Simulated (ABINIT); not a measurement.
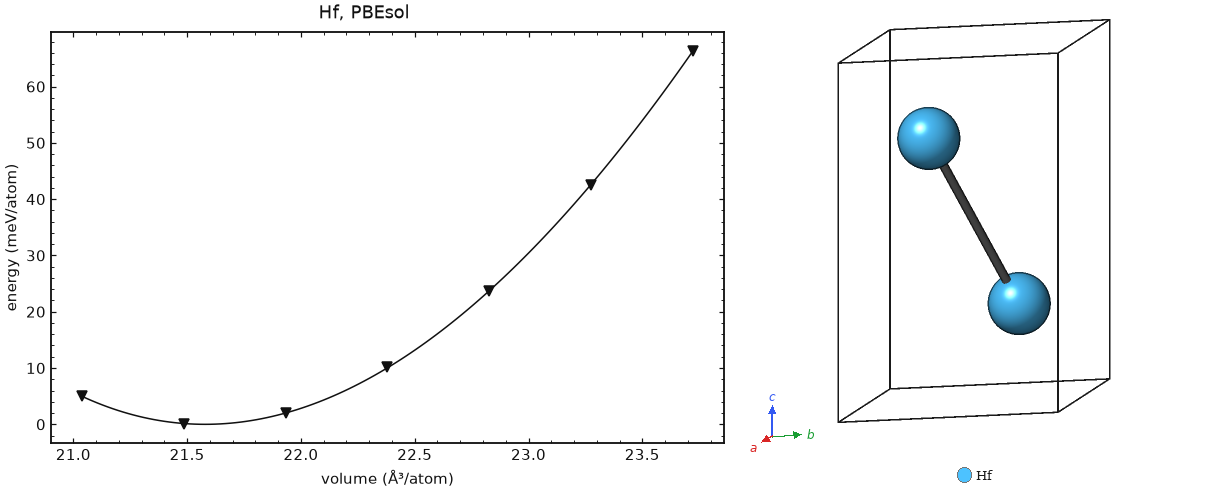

The plot gives the computed energy against volume for Hf, space group P6_3/mmc (No. 194). The conventional cell is drawn beside the plot.

Cell as given: a = 3.197 Å, b = 3.197 Å, c = 5.058 Å, α = 90.00°, β = 90.00°, γ = 120.00°; 2 atoms.

Computed with ABINIT 10.8.3: plane-wave DFT, no spin polarisation; energies at scaled volumes of the given cell, shape and fractions fixed, counted from the fit's minimum, third-order Birch-Murnaghan fit. Level: PBEsol.

| setting | value |
| --- | --- |
| k mesh | 10×10×5 |
| occupations | Fermi–Dirac |
| smearing width | 0.05 eV |
| potentials | JTH PAW PBE v2.0 |
| wave cutoff | 326.5 eV |
| program settings | ecut fine grid 653.073 eV |

> Give the fitted equation-of-state parameters.

A third-order Birch–Murnaghan fit gives V0 = 21.58 Å³/atom, B0 = 114 GPa and B′ = 3.0.

Limits of the calculation: pressures at fixed basis lie under the slope of the energies; the cutoff is too low for a sound stress, which is left out; shape and atomic fractions are frozen while scaling, which makes layered, chain and framework solids too stiff.

The computed values:

```json
{"volume (Å³/atom)": "21.04", "energy (meV/atom)": "5.03"}
{"volume (Å³/atom)": "21.49", "energy (meV/atom)": "0.05"}
{"volume (Å³/atom)": "21.93", "energy (meV/atom)": "2.04"}
{"volume (Å³/atom)": "22.38", "energy (meV/atom)": "10.11"}
{"volume (Å³/atom)": "22.83", "energy (meV/atom)": "23.70"}
{"volume (Å³/atom)": "23.28", "energy (meV/atom)": "42.59"}
{"volume (Å³/atom)": "23.72", "energy (meV/atom)": "66.39"}
```

Cost: the PBEsol equation of state behind this (2 atoms in its input) took 76 s of wall time on one thread of Arm Neoverse V1. Command: `abinit run.abi > log 2>&1`. The host was shared with other jobs.
